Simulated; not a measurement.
# Run report: AlGaAs$_{2}$, single-point calculation

The run: single-point calculation of AlGaAs$_{2}$ (R3m, 4 atoms in the cell). Method and program: DFT PBEsol, scalar-relativistic, plane waves, PAW, PAW set soft_1, no spin polarisation.

The structure derives from a Materials Project entry. Figures and captions count atoms from 1; the log counts them from 0 in places.

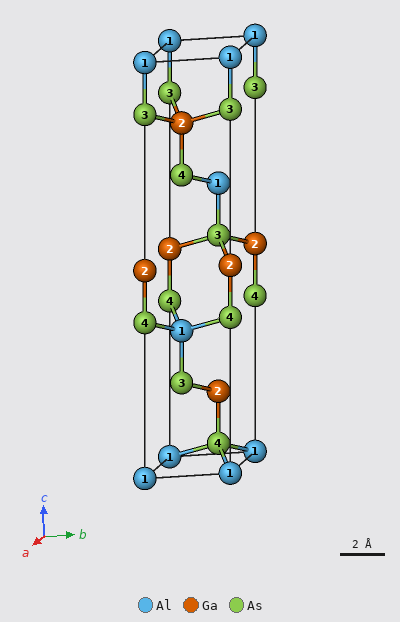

*The structure (ball-and-stick view of the cell 3 times as large as that of the calculation, set on its symmetry axes, seen slightly off an axis; atoms are numbered from 1 in the order of the input).*

Near neighbours in the crystal (not all of them lie inside the picture): Al has 4 As at 2.45 to 2.46 Å; Ga has 4 As at 2.46 Å; As has 1 Al at 2.46 Å and 3 Ga at 2.46 Å; As has 3 Al at 2.45 Å and 1 Ga at 2.46 Å.

The input
```yaml
crystal:
  lattice:
    - [2.0056614335, 1.1579691685, 6.5458783057]
    - [-2.0056614335, 1.1579691685, 6.5458783057]
    - [0.0, -2.3159383371, 6.5458783057]
  atoms:
    - { symbol: Al, position: [0.99975888, 0.99975888, 0.99975888] }
    - { symbol: Ga, position: [0.50012895, 0.50012895, 0.50012895] }
    - { symbol: As, position: [0.12484424, 0.12484424, 0.12484424] }
    - { symbol: As, position: [0.62526893, 0.62526893, 0.62526893] }
basis:
  ecutwfc: 420
kpoints:
  mp_grid: { grid: [6, 6, 6] }
hamiltonian:
  xc: pbesol
  pseudopotentials: { kind: paw, paw: { folder: soft_1 } }
scf:
  occupations: { method: gaussian, width: 0.1 }
output:
  forces: true
  stress: true
  eigenvalues: true
```

Run on 4 threads of Arm Neoverse V1, 24 GiB of memory available, shared host.

Launched with:
```bash
dft run input.yaml --threads 4 --pin off --max-ram 8192MiB --backend cpu --events-out ev --progress --plain --runs-dir out
```

What the program printed
```
Warning: [file] the record states the generating functional pbe (its physics header spells it `PBE`), which answers neither for hamiltonian.xc's functional nor for the pbesol family's — results may be inconsistent (PPs are generated against a specific XC)
Warning: [file] the record states the generating functional pbe (its physics header spells it `PBE`), which answers neither for hamiltonian.xc's functional nor for the pbesol family's — results may be inconsistent (PPs are generated against a specific XC)
Warning: [file] the record states the generating functional pbe (its physics header spells it `PBE`), which answers neither for hamiltonian.xc's functional nor for the pbesol family's — results may be inconsistent (PPs are generated against a specific XC)
basis.fft_grid_basis auto: the FFT boxes are laid along the combinations [[1, 0, -1], [0, 1, -1], [0, 0, 1]] of the cell's own vectors, 4.011, 4.011 and 6.943 Å long. The dense box has 27×27×48 points. Along the cell's own vectors, as sized, it would have 48×48×48, 3.16 times as many. Of the 6 symmetry operations that the crystal satisfies within crystal.symmetry.tolerance (time reversal apart; of a slab, those that keep its plane) the dense box along the cell's own vectors carries 6, and the one as laid loses 4 of those. basis.fft_grid_basis: typed keeps the cell's own vectors: state it where this run's energies or levels are differenced outside the engine with another run's, or held beside a run that keeps those vectors.
Engine: dft, aarch64-unknown-linux-gnu
Pseudopotentials: kind: paw
Pseudopotential: Al, paw, valence charge 3, recommended cutoff 420 eV (normal), [file]
Pseudopotential: Ga, paw, valence charge 13, recommended cutoff 420 eV (normal), [file]
Pseudopotential: As, paw, valence charge 15, recommended cutoff 420 eV (normal), [file]
Functional definition: PBEsol
  exchange = pbesol_x
  correlation = pbesol_c
Crystal: 4 atoms, lattice volume = 91.217 Å³
Basis set: ecut = 420 eV, 1779 PW (Γ), FFT grids on a1−a3, a2−a3, a3, exchange–correlation on 54×54×96 points (8 copies of the dense FFT grid, shifted against one another)
Bands: 28, of which v1, the nominal top of the filled ones, is band 23 counted from 1 (22 counted from 0)
Symmetry: 6 space group operations
Space group: R3m (ITA 160), of the structure as read, at distance tolerance 4.5e-5 Å
k-points: 32 of 216 (time reversal used)
Non-local potential: Al, projectors of the file, l = 0: 2, l = 1: 2, l = 2: 1
Non-local potential: Ga, projectors of the file, l = 0: 2, l = 1: 2, l = 2: 3, l = 3: 1
Non-local potential: As, projectors of the file, l = 0: 2, l = 1: 2, l = 2: 3, l = 3: 1
PAW form: soft (Blöchl's): semilocal exchange-correlation on the pseudo side does not see the compensation charge
PAW frozen core: Al, regenerated for the run's functional, and the local potential with it (the file was generated under x = pbe(κ = 0.804, μ = 0.2195149727645171), c = pbe(β = 0.06672455060314922))
PAW frozen core: Ga, regenerated for the run's functional, and the local potential with it (the file was generated under x = pbe(κ = 0.804, μ = 0.2195149727645171), c = pbe(β = 0.06672455060314922))
PAW frozen core: As, regenerated for the run's functional, and the local potential with it (the file was generated under x = pbe(κ = 0.804, μ = 0.2195149727645171), c = pbe(β = 0.06672455060314922))
PAW one-centre angular grid: Al, 110 points (default); XC on 64 Gauss nodes
PAW one-centre angular grid: Ga, 590 points (default); XC on 64 Gauss nodes
PAW one-centre angular grid: As, 590 points (default); XC on 64 Gauss nodes
Initial density: superposition of atomic densities (chi_scale 0.1, normalization cell, long waves kept (reshape's long-wave potential 0.04 eV rms))
Initial wavefunctions: pseudopotential atomic-orbital guess
Functional: x = pbesol(κ = 0.804, μ = 0.12345679012345678), c = pbesol(β = 0.046)
SCF iter   1: F=—  HF=-13895.584628 eV  |F-HF|=—  |Δ(HF+E_count)|=         —  Δρ=4.16e-2  dr2=1.12e0  ethr=3.10e-3  ⟨swp⟩=6.3  Hψ=3860  notcnv=0
preconditioner: auto → Resta (q_TF=auto, 2.434 Å⁻¹)  ε∞=3.4  [insulator: Δε(μ)=0.930 eV  Ē_g=12.834 eV  σ=0.100 eV  W_gap=1.00  n_scr=28 (ndim 8)  ℏωp=19.8 eV  f_vac=0.000  D(μ)=0.00/eV (n_scr^D=0)  ε∞_Penn≈3.4]
SCF iter   2: F=—  HF=-13895.388465 eV  |F-HF|=—  |Δ(HF+E_count)|=   1.96e-1  Δρ=2.24e-2  dr2=3.63e-1  ethr=2.44e-3  ⟨swp⟩=2.0  Hψ=1281  notcnv=0  defer=31
SCF iter   3: F=—  HF=-13895.299264 eV  |F-HF|=—  |Δ(HF+E_count)|=   8.92e-2  Δρ=3.73e-3  dr2=1.36e-2  ethr=7.90e-4  ⟨swp⟩=2.1  Hψ=1415  notcnv=0  defer=31
SCF iter   4: F=—  HF=-13895.287860 eV  |F-HF|=—  |Δ(HF+E_count)|=   1.14e-2  Δρ=1.88e-3  dr2=2.54e-3  ethr=2.95e-5  ⟨swp⟩=2.0  Hψ=1522  notcnv=0  defer=31
SCF iter   5: F=—  HF=-13895.289497 eV  |F-HF|=—  |Δ(HF+E_count)|=   1.64e-3  Δρ=4.16e-4  dr2=2.10e-4  ethr=5.53e-6  ⟨swp⟩=2.0  Hψ=1286  notcnv=0  defer=31
SCF iter   6: F=—  HF=-13895.289581 eV  |F-HF|=—  |Δ(HF+E_count)|=   8.42e-5  Δρ=1.68e-4  dr2=2.96e-5  ethr=4.56e-7  ⟨swp⟩=2.0  Hψ=1601  notcnv=0  defer=31
SCF iter   7: F=—  HF=-13895.289595 eV  |F-HF|=—  |Δ(HF+E_count)|=   1.42e-5  Δρ=5.80e-5  dr2=2.19e-6  ethr=6.45e-8  ⟨swp⟩=2.0  Hψ=1461  notcnv=0  defer=31
SCF iter   8: F=—  HF=-13895.289599 eV  |F-HF|=—  |Δ(HF+E_count)|=   3.58e-6  Δρ=1.42e-5  dr2=1.65e-7  ethr=4.76e-9  ⟨swp⟩=2.0  Hψ=1270  notcnv=0  defer=31
SCF iter   9: F=-13895.289599 eV  HF=-13895.289599 eV  |F-HF|=2.34e-8  |Δ(HF+E_count)|=   9.43e-8  Δρ=3.62e-6  dr2=1.25e-8  ethr=2.17e-10  ⟨swp⟩=9.4  Hψ=4254  notcnv=0
SCF 1 converged in 9 iterations: F = -13895.289599 eV  dr2 = 1.25e-8
  greatest PAW one-centre occupation: 0.999 electrons in one spin orbital (limit 2), on the As atom at site 2 (counted from 0), in its partial waves of l = 2
```

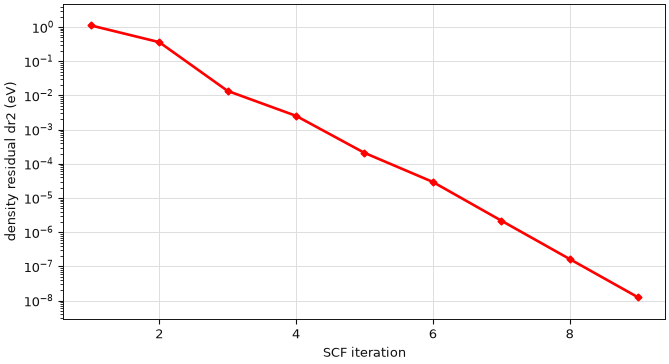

*Convergence of the self-consistent field: density residual dr2 against the SCF iteration.*

The residual falls at every step.

```
SCF converged after 9 iterations
Free energy (F): -13895.289599 eV
Harris-Foulkes:  -13895.289599 eV  (|F-HF|=2.34e-8)
Internal energy: -13895.289599 eV  (E = F + TS)
E sigma→0 (E₀):  -13895.289599 eV
Fermi energy:    7.230846 eV
--- Per-component energies (eV) ---
  E_band       = -607.101287
  E_kinetic    = 330.379113
  E_local      = -6408.029577  (includes V_loc(G=0)·N_el)
  E_nonlocal   = -865.772437
  E_hartree    = 3603.324423
  E_xc         = -240.100163
  E_vxc        = -232.775770  (∫ρ·V_xc dr)
  E_paw        = -6351.391694  (= ΣΔE_a)
  E_vpaw       = -637.548531  (= ΣTr[D̂ρ^β])
  E_aug_tail   = -0.000262  (compensation charges beyond the density's cutoff)
  E_ewald      = -3966.513982
  E_core_change = 2.814979  (= ΣΔE_core)
  E_smearing   = -0.000000  (= −TS)
  E_closure    = -0.000000  (closes the sum)
  Σ components = -13895.289599   (vs F -13895.289599, Δ=0.00e0)
--- Forces (eV/Å), atoms counted from 1 ---
  atom   1  Al     0.00000000     0.00000000    -0.01278595
  atom   2  Ga     0.00000000    -0.00000000     0.00327591
  atom   3  As     0.00000000    -0.00000000     0.03713109
  atom   4  As     0.00000000     0.00000000    -0.02761273
  max |Σ_I F_I| component: 8.33e-6 eV/Å
--- Stress (GPa, compression-positive) ---
       -0.101160       0.000000       0.000000
        0.000000      -0.101160       0.000000
        0.000000       0.000000      -0.190520
  P = ⅓ Tr σ = -0.1309 GPa (-1.309 kbar)
--- Band table (eV; the first three rows and the last of 32) ---
  k-point 0: bands = ["-28.0538", "-28.0538", "-28.0337", "-28.0316", "-28.0316", "-27.9111", "-27.8985", "-27.8985", "-27.8797", "-27.8797", "-7.7968", "-7.7458", "-7.7458", "-7.6824", "-7.6824", "-5.4689", "-3.8673", "0.7160", "5.8180", "5.8180", "6.7962", "6.8213", "6.8213", "7.6314", "8.6634", "10.7869", "10.7869", "10.7899"]
  k-point 1: bands = ["-28.0539", "-28.0535", "-28.0335", "-28.0317", "-28.0316", "-27.9109", "-27.8986", "-27.8985", "-27.8797", "-27.8794", "-7.7987", "-7.7523", "-7.7392", "-7.6858", "-7.6817", "-5.1974", "-3.7050", "0.9033", "4.2303", "4.7417", "5.5125", "6.2504", "6.3412", "9.1548", "9.7757", "10.4092", "11.3664", "11.6385"]
  k-point 2: bands = ["-28.0539", "-28.0529", "-28.0331", "-28.0319", "-28.0316", "-27.9105", "-27.8988", "-27.8985", "-27.8797", "-27.8787", "-7.8139", "-7.7525", "-7.7279", "-7.6921", "-7.6782", "-4.4655", "-3.4039", "0.9892", "2.6065", "3.0705", "5.0684", "5.1763", "5.4274", "9.1112", "9.5664", "10.8751", "12.3116", "12.8743"]
  k-point 31: bands = ["-28.0538", "-28.0538", "-28.0337", "-28.0316", "-28.0316", "-27.9111", "-27.8985", "-27.8985", "-27.8797", "-27.8797", "-7.7982", "-7.7458", "-7.7458", "-7.6824", "-7.6824", "-4.9836", "-4.6678", "2.7382", "3.3676", "6.0941", "6.0941", "6.3759", "6.3759", "8.3865", "9.1101", "11.4390", "11.4390", "11.5975"]
```

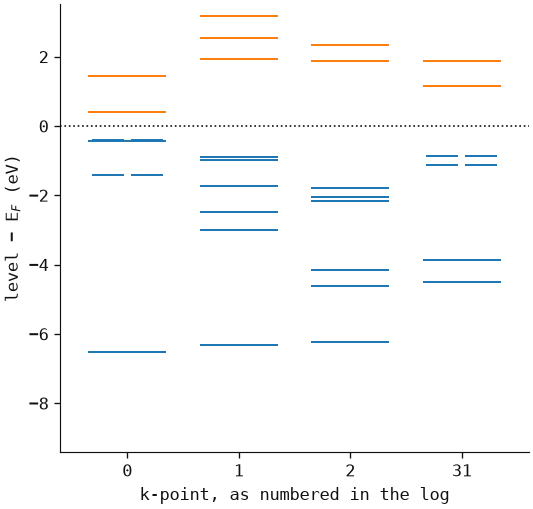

*Kohn–Sham levels near the Fermi level (dotted) at the few k-points that the log prints; levels within 0.02 eV of each other stand side by side.*

Among these points the highest filled and lowest empty levels are 0.81 eV apart, which is the gap on the mesh.

Key numbers

```json
{"quantity": "outcome", "value": "converged"}
{"quantity": "space group (tolerance 0.01 Å)", "value": "R3m (160)"}
{"quantity": "electrons treated", "value": "46"}
{"quantity": "free energy", "value": "−13895.2896 eV"}
{"quantity": "Fermi energy", "value": "7.231 eV"}
{"quantity": "gap on the k-point mesh", "value": "0.81 eV"}
{"quantity": "pressure", "value": "−0.13 GPa"}
{"quantity": "largest force (length of the vector)", "value": "0.037 eV/Å"}
{"quantity": "wall time", "value": "3.1 s (CPU time 9.9 s)"}
{"quantity": "peak memory", "value": "0.39 GiB"}
```

Remarks

Warnings of the run: the PAW datasets were made with another functional.
